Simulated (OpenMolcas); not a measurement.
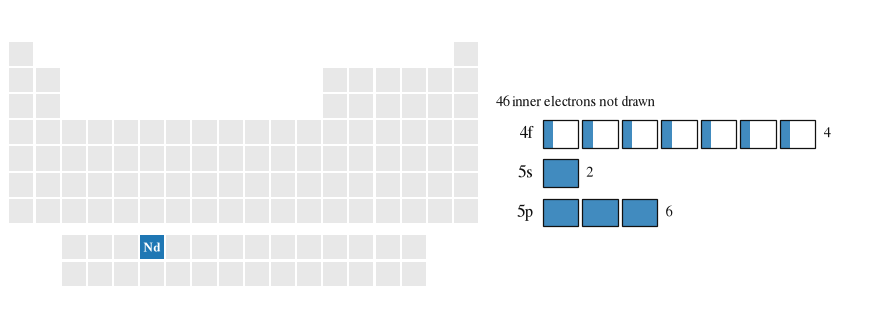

Left, the place of neodymium in the periodic table; right, the outer shells of the leading configuration of the lowest level: a box for each of the 2l + 1 orbitals, shaded by the share of the shell that is filled, with the electron count at the right.

Multiconfigurational calculation: Nd²⁺ (part 1 of 2)

System: Nd²⁺, among 3 point charges of −2 e at 3.27 Å, trigonal planar (D3h), whose field is part of the energies.
Method: state-averaged CASSCF, active space 4 electrons in the shell 4f, basis ANO-RCC-VTZP, DKH2 scalar Hamiltonian, spin-orbit coupling by RASSI with atomic mean-field integrals (OpenMolcas).

## The input
```
&GATEWAY
Coord
1

Nd 0.0 0.0 0.0
Basis=ANO-RCC-VTZP
Group=NoSym
NoMove
AngMom=0.0 0.0 0.0
AMFI
XField
3 Angstrom 0
3.270000 0.000000 0.000000 -2.000000
-1.635000 2.831903 0.000000 -2.000000
-1.635000 -2.831903 0.000000 -2.000000
&SEWARD
&RASSCF
FileOrb=start.orb
Symmetry=1
Spin=5
nActEl=4 0 0
Inactive=27
Ras2=7
CIRoot=35 35 1
SDav=35
CIMx=300
Iter=120 100
PrWF=0.3
OrbListing=Nothing
MaxOrb=0
>>> COPY $Project.JobIph JOB001
&RASSCF
FileOrb=start.orb
Symmetry=1
Spin=3
nActEl=4 0 0
Inactive=27
Ras2=7
CIRoot=162 162 1
SDav=210
CIMx=300
Iter=120 100
PrWF=0.3
OrbListing=Nothing
MaxOrb=0
CIOnly
>>> COPY $Project.JobIph JOB002
&RASSCF
FileOrb=start.orb
Symmetry=1
Spin=1
nActEl=4 0 0
Inactive=27
Ras2=7
CIRoot=162 162 1
SDav=196
CIMx=300
Iter=120 100
PrWF=0.3
OrbListing=Nothing
MaxOrb=0
CIOnly
>>> COPY $Project.JobIph JOB003
&RASSI
NrOfJobIphs=3 32 106 31
1 2 3 4 5 6 7 8 9 10 11 12 13 14 15 16 17 18 19 20 21 22 23 24 25 26 27
28 29 30 31 32
1 2 3 4 5 6 7 8 9 10 11 12 13 14 15 16 17 18 19 20 21 22 23 24 25 26 27
28 29 30 31 32 33 34 35 36 37 38 39 40 41 42 43 44 45 46 47 48 49 50 51
52 53 54 55 56 57 58 59 60 61 62 63 64 65 66 67 68 69 70 71 72 73 74 75
76 77 78 79 80 81 82 83 84 85 86 87 88 89 90 91 92 93 94 95 96 97 98 99
100 101 102 103 104 105 106
1 2 3 4 5 6 7 8 9 10 11 12 13 14 15 16 17 18 19 20 21 22 23 24 25 26 27
28 29 30 31
IphNames
JOB001
JOB002
JOB003
EJob
SpinOrbit
DIPRint=1.0
SOCoupling=1000.0
Subsets=2
Property=9
'ANGMOM' 1 'ANGMOM' 2 'ANGMOM' 3 'MLTPL  1' 1 'MLTPL  1' 2 'MLTPL  1' 3
'AMFI' 1 'AMFI' 2 'AMFI' 3
SOProperty=3
'ANGMOM' 1 'ANGMOM' 2 'ANGMOM' 3
```

The file start.orb holds starting orbitals from an earlier step. A driver script formed the levels outside the program, from RASSI's spin-orbit matrix and the active-space energies, averaged over the components of each term or state.

Hardware: 1 CPU thread, shared host.

Run as:
```bash
OMP_NUM_THREADS=1 MOLCAS_MEM=2252 MOLCAS_PROJECT=a pymolcas a.inp > a.log  # once for each step of the input, in one work folder
```

## Log (extracts)
```
--- SEWARD ---
Basis set label: ND.ANO-RCC...8S7P5D3F2G1H.

      Electronic valence basis set:
      ------------------
      Associated Effective Charge  60.000000 au
      Associated Actual Charge     60.000000 au
      Nuclear Model: Point charge

      Shell  nPrim  nBasis  Cartesian Spherical Contaminant
         s      25       8        X
         p      22       7        X
         d      15       5                 X
         f      11       3                 X
         g       4       2                 X
         h       2       1                 X
                  Relativistic Douglas-Kroll-Hess integrals:
                    - DKH order of Hamiltonian: 2
                    - DKH order of Properties : 0
                  Atomic mean-field integrals
--- RASSCF ---
Wave function specifications:
      -----------------------------

      Number of closed shell electrons          54
      Number of electrons in active shells       4
      Max number of holes in RAS1 space          0
      Max nr of electrons in RAS3 space          0
      Number of inactive orbitals               27
      Number of active orbitals                  7
      Number of secondary orbitals              70
      Spin quantum number                      2.0
      State symmetry                             1
Orbital specifications:
      -----------------------

      Symmetry species                           1
                                                 a
      Frozen orbitals                            0
      Inactive orbitals                         27
      Active orbitals                            7
      RAS1 orbitals                              0
      RAS2 orbitals                              7
      RAS3 orbitals                              0
      Secondary orbitals                        70
      Deleted orbitals                           0
      Number of basis functions                104
      Number of CSFs                            35
      Number of root(s) required                35
      Iter CI   SX   CI       RASSCF       Energy    max ROT     max BLB   max BLB  Level Ln srch  Step   QN
          iter iter root      energy       change     param      element    value   shift minimum  type update
 Nr of preliminary CI iterations:   1
      Total energies have been shifted. Add                -9000.00 au
        1   1   13    0  -617.33941629    0.00E+00  -4.11E-02   24  37 1 -6.93E-02*  0.79   0.00    SX    NO
        2   1   12    0  -617.35152624   -1.21E-02* -7.53E-03   21  54 1 -3.06E-02*  0.69   0.00    SX    NO
        3   1   12    0  -617.35354248   -2.02E-03* -7.16E-03   15  37 1  1.07E-02*  0.73   0.00    SX    NO
        4   1   11    0  -617.35399389   -4.51E-04*  3.43E-03   21  54 1 -6.08E-03*  0.71   0.00    SX    NO
        5   1   11    0  -617.35411127   -1.17E-04*  3.28E-03   26  47 1 -2.42E-03*  0.71   0.88    QN   YES
        6   1   10    0  -617.35415355   -4.23E-05*  3.18E-03   25  51 1  1.24E-03*  0.71   1.98    LS   YES
        7   1   10    0  -617.35416736   -1.38E-05*  2.78E-03   15  37 1 -7.98E-04*  0.71   1.01    QN   YES
        8   1    9    0  -617.35417601   -8.65E-06*  3.47E-03   26  39 1 -4.59E-04*  0.71   2.26    LS   YES
        9   1    9    0  -617.35417991   -3.90E-06*  1.68E-03   25  38 1 -8.57E-04*  0.71   1.01    QN   YES
       10   1    9    0  -617.35418370   -3.78E-06*  1.84E-03   26  47 1  5.39E-04*  0.71   2.10    LS   YES
       11   1    9    0  -617.35418514   -1.44E-06*  5.18E-04   24  35 1  3.25E-04*  0.71   1.01    QN   YES
       12   1    8    0  -617.35418561   -4.77E-07*  7.08E-04   24  35 1  1.60E-04*  0.71   2.37    LS   YES
       13   1    8    0  -617.35418585   -2.39E-07* -1.53E-04   24  49 1  6.88E-05   0.71   1.00    QN   YES
       14   1    7    0  -617.35418589   -4.11E-08* -1.85E-04   24  35 1 -3.85E-05   0.71   2.21    LS   YES
       15   1    7    0  -617.35418591   -1.82E-08* -6.92E-05   24  37 1 -4.03E-05   0.71   1.03    QN   YES
       16   1    6    0  -617.35418592   -8.01E-09  -8.96E-05   24  36 1  1.82E-05   0.71   2.04    QN   YES
      Convergence after 16 iterations
       17   1    6    0  -617.35418592   -4.61E-09  -8.96E-05   24  37 1  8.47E-06   0.71   2.04    QN   YES
      Natural orbitals and occupation numbers for root  1
      sym 1:   0.499542   0.500000   0.500000   1.000000   0.500000   0.500000   0.500458
      Natural orbitals and occupation numbers for root  2
      sym 1:   0.499308   0.500000   0.500001   0.999997   0.500001   0.500000   0.500693
      Natural orbitals and occupation numbers for root  3
      sym 1:   0.497448   0.497449   0.999996   0.000004   1.000000   0.502551   0.502552
::    RASSCF root number  1 Total energy:  -9617.41613023
::    RASSCF root number  2 Total energy:  -9617.41613023
::    RASSCF root number  3 Total energy:  -9617.41541720
::    RASSCF root number  4 Total energy:  -9617.41541720
::    RASSCF root number  5 Total energy:  -9617.41481441
::    RASSCF root number  6 Total energy:  -9617.41481441
::    RASSCF root number  7 Total energy:  -9617.41430483
::    RASSCF root number  8 Total energy:  -9617.41428393
::    RASSCF root number  9 Total energy:  -9617.41388134
::    RASSCF root number 10 Total energy:  -9617.41388134
::    RASSCF root number 11 Total energy:  -9617.41361364
::    RASSCF root number 12 Total energy:  -9617.41361364
::    RASSCF root number 13 Total energy:  -9617.41352075
::    RASSCF root number 14 Total energy:  -9617.35543287
::    RASSCF root number 15 Total energy:  -9617.35537011
::    RASSCF root number 16 Total energy:  -9617.35537011
::    RASSCF root number 17 Total energy:  -9617.35487849
::    RASSCF root number 18 Total energy:  -9617.35487849
::    RASSCF root number 19 Total energy:  -9617.35429754
::    RASSCF root number 20 Total energy:  -9617.35301698
::    RASSCF root number 21 Total energy:  -9617.35300586
::    RASSCF root number 22 Total energy:  -9617.31987512
::    RASSCF root number 23 Total energy:  -9617.31987512
::    RASSCF root number 24 Total energy:  -9617.31982087
::    RASSCF root number 25 Total energy:  -9617.31960100
::    RASSCF root number 26 Total energy:  -9617.31960100
::    RASSCF root number 27 Total energy:  -9617.31912357
::    RASSCF root number 28 Total energy:  -9617.31912357
::    RASSCF root number 29 Total energy:  -9617.31891392
::    RASSCF root number 30 Total energy:  -9617.31891300
--- RASSCF ---
Wave function specifications:
      -----------------------------

      Number of closed shell electrons          54
      Number of electrons in active shells       4
      Max number of holes in RAS1 space          0
      Max nr of electrons in RAS3 space          0
      Number of inactive orbitals               27
      Number of active orbitals                  7
      Number of secondary orbitals              70
      Spin quantum number                      1.0
      State symmetry                             1
Orbital specifications:
      -----------------------

      Symmetry species                           1
                                                 a
      Frozen orbitals                            0
      Inactive orbitals                         27
      Active orbitals                            7
      RAS1 orbitals                              0
      RAS2 orbitals                              7
      RAS3 orbitals                              0
      Secondary orbitals                        70
      Deleted orbitals                           0
      Number of basis functions                104
      Number of CSFs                           210
      Number of root(s) required               162
      Iter CI   SX   CI       RASSCF       Energy    max ROT     max BLB   max BLB  Level Ln srch  Step   QN
          iter iter root      energy       change     param      element    value   shift minimum  type update
 Nr of preliminary CI iterations:   1
        1   1    0    0 -9617.27273395    0.00E+00   0.00E+00   29  63 1 -6.99E-03*  0.00   0.00    SX    NO
      Natural orbitals and occupation numbers for root  1
      sym 1:   0.531452   0.587635   0.590973   0.586325   0.590973   0.587635   0.525006
      Natural orbitals and occupation numbers for root  2
      sym 1:   0.537157   0.569119   0.595958   0.596832   0.580398   0.597750   0.522786
      Natural orbitals and occupation numbers for root  3
      sym 1:   0.597016   0.583440   0.537173   0.596310   0.595768   0.567518   0.522776
::    RASSCF root number  1 Total energy:  -9617.34365407
::    RASSCF root number  2 Total energy:  -9617.34363030
::    RASSCF root number  3 Total energy:  -9617.34363030
::    RASSCF root number  4 Total energy:  -9617.34356225
::    RASSCF root number  5 Total energy:  -9617.34356225
::    RASSCF root number  6 Total energy:  -9617.34348852
::    RASSCF root number  7 Total energy:  -9617.34338199
::    RASSCF root number  8 Total energy:  -9617.34326712
::    RASSCF root number  9 Total energy:  -9617.34326712
::    RASSCF root number 10 Total energy:  -9617.34307198
::    RASSCF root number 11 Total energy:  -9617.34307198
::    RASSCF root number 12 Total energy:  -9617.34282629
::    RASSCF root number 13 Total energy:  -9617.34282442
::    RASSCF root number 14 Total energy:  -9617.34252245
::    RASSCF root number 15 Total energy:  -9617.34252245
::    RASSCF root number 16 Total energy:  -9617.32571274
::    RASSCF root number 17 Total energy:  -9617.32571274
::    RASSCF root number 18 Total energy:  -9617.32451178
::    RASSCF root number 19 Total energy:  -9617.32451178
::    RASSCF root number 20 Total energy:  -9617.32332040
::    RASSCF root number 21 Total energy:  -9617.32330250
::    RASSCF root number 22 Total energy:  -9617.32227867
::    RASSCF root number 23 Total energy:  -9617.32227867
::    RASSCF root number 24 Total energy:  -9617.32158113
::    RASSCF root number 25 Total energy:  -9617.32158113
::    RASSCF root number 26 Total energy:  -9617.32133604
::    RASSCF root number 27 Total energy:  -9617.31740142
::    RASSCF root number 28 Total energy:  -9617.31740142
::    RASSCF root number 29 Total energy:  -9617.31620238
::    RASSCF root number 30 Total energy:  -9617.31618453
--- RASSCF ---
Wave function specifications:
      -----------------------------

      Number of closed shell electrons          54
      Number of electrons in active shells       4
      Max number of holes in RAS1 space          0
      Max nr of electrons in RAS3 space          0
      Number of inactive orbitals               27
      Number of active orbitals                  7
      Number of secondary orbitals              70
      Spin quantum number                      0.0
      State symmetry                             1
Orbital specifications:
      -----------------------

      Symmetry species                           1
                                                 a
      Frozen orbitals                            0
      Inactive orbitals                         27
      Active orbitals                            7
      RAS1 orbitals                              0
      RAS2 orbitals                              7
      RAS3 orbitals                              0
      Secondary orbitals                        70
      Deleted orbitals                           0
      Number of basis functions                104
      Number of CSFs                           196
      Number of root(s) required               162
      Iter CI   SX   CI       RASSCF       Energy    max ROT     max BLB   max BLB  Level Ln srch  Step   QN
          iter iter root      energy       change     param      element    value   shift minimum  type update
 Nr of preliminary CI iterations:   1
        1   1    0    0 -9617.21220986    0.00E+00   0.00E+00   29  63 1 -1.20E-02*  0.00   0.00    SX    NO
      Natural orbitals and occupation numbers for root  1
      sym 1:   0.416417   0.696328   0.388650   0.968970   0.416653   0.696328   0.416653
      Natural orbitals and occupation numbers for root  2
      sym 1:   0.211483   0.667153   0.398201   0.906576   0.737596   0.631621   0.447368
      Natural orbitals and occupation numbers for root  3
      sym 1:   0.660222   0.731644   0.214021   0.907314   0.637815   0.369807   0.479178
::    RASSCF root number  1 Total energy:  -9617.30149899
::    RASSCF root number  2 Total energy:  -9617.30140763
::    RASSCF root number  3 Total energy:  -9617.30140763
::    RASSCF root number  4 Total energy:  -9617.30113792
::    RASSCF root number  5 Total energy:  -9617.30113792
::    RASSCF root number  6 Total energy:  -9617.30076596
::    RASSCF root number  7 Total energy:  -9617.30060950
::    RASSCF root number  8 Total energy:  -9617.30007638
::    RASSCF root number  9 Total energy:  -9617.30007638
::    RASSCF root number 10 Total energy:  -9617.29932031
::    RASSCF root number 11 Total energy:  -9617.29932031
::    RASSCF root number 12 Total energy:  -9617.29840749
::    RASSCF root number 13 Total energy:  -9617.29840617
::    RASSCF root number 14 Total energy:  -9617.29731575
::    RASSCF root number 15 Total energy:  -9617.29731575
::    RASSCF root number 16 Total energy:  -9617.29599485
::    RASSCF root number 17 Total energy:  -9617.29599485
::    RASSCF root number 18 Total energy:  -9617.28730383
::    RASSCF root number 19 Total energy:  -9617.28730383
::    RASSCF root number 20 Total energy:  -9617.28599686
::    RASSCF root number 21 Total energy:  -9617.28599686
::    RASSCF root number 22 Total energy:  -9617.28574634
::    RASSCF root number 23 Total energy:  -9617.27885954
::    RASSCF root number 24 Total energy:  -9617.27885954
::    RASSCF root number 25 Total energy:  -9617.27729332
::    RASSCF root number 26 Total energy:  -9617.27724591
::    RASSCF root number 27 Total energy:  -9617.27574441
::    RASSCF root number 28 Total energy:  -9617.27574441
::    RASSCF root number 29 Total energy:  -9617.27469060
::    RASSCF root number 30 Total energy:  -9617.27469060
```

(Continued in part 2.) Outcome of the run: converged.

The OpenMolcas run behind this took 1.8 min of wall time on one thread (processor not recorded).
